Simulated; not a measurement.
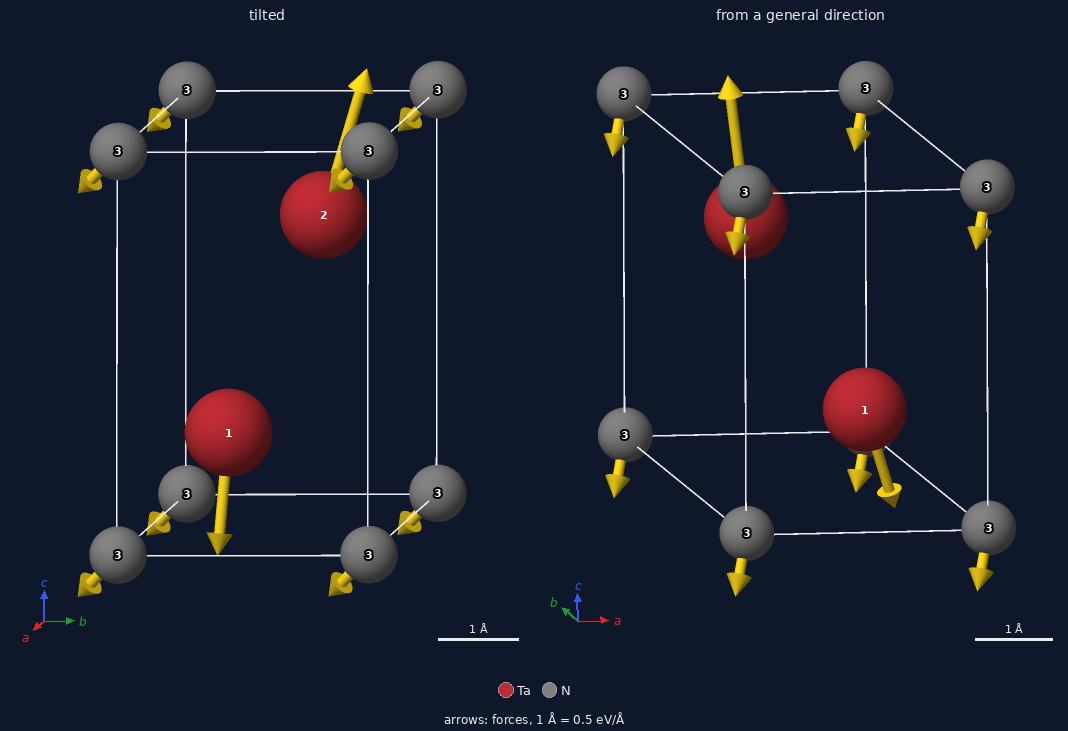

A spheres-only rendering, viewed slightly off an axis and from a general direction. The frame is the cell (the run's own, in a reduced setting); atoms at its boundary are shown with their periodic copies. The arrows are the computed forces on the atoms.

System: Ta2N. The calculation used DFT PBE, scalar-relativistic, plane waves, PAW, with plane waves up to 420 eV, k-points about 0.18 Å⁻¹ apart, Gaussian smearing of 0.1 eV, no spin polarisation.

Is the structure at a minimum of the energy?

No. The atoms still feel forces of up to about 0.72 eV/Å, far above a usual threshold of 0.01 to 0.03 eV/Å.

Identify the atom with the maximum force.

Ta2, about 0.72 eV/Å.

What is the average force on each element?

Mean magnitudes: about Ta 0.62 eV/Å, N 0.26 eV/Å.

Origin of the cell: a structure listed in the Materials Project. The cell was then strained or its atoms displaced on purpose. A calculation with the program used it as input.

Cost: the PBE single point behind this (3 atoms in its input) took 37 s on one thread (processor not recorded). The program was a development build.
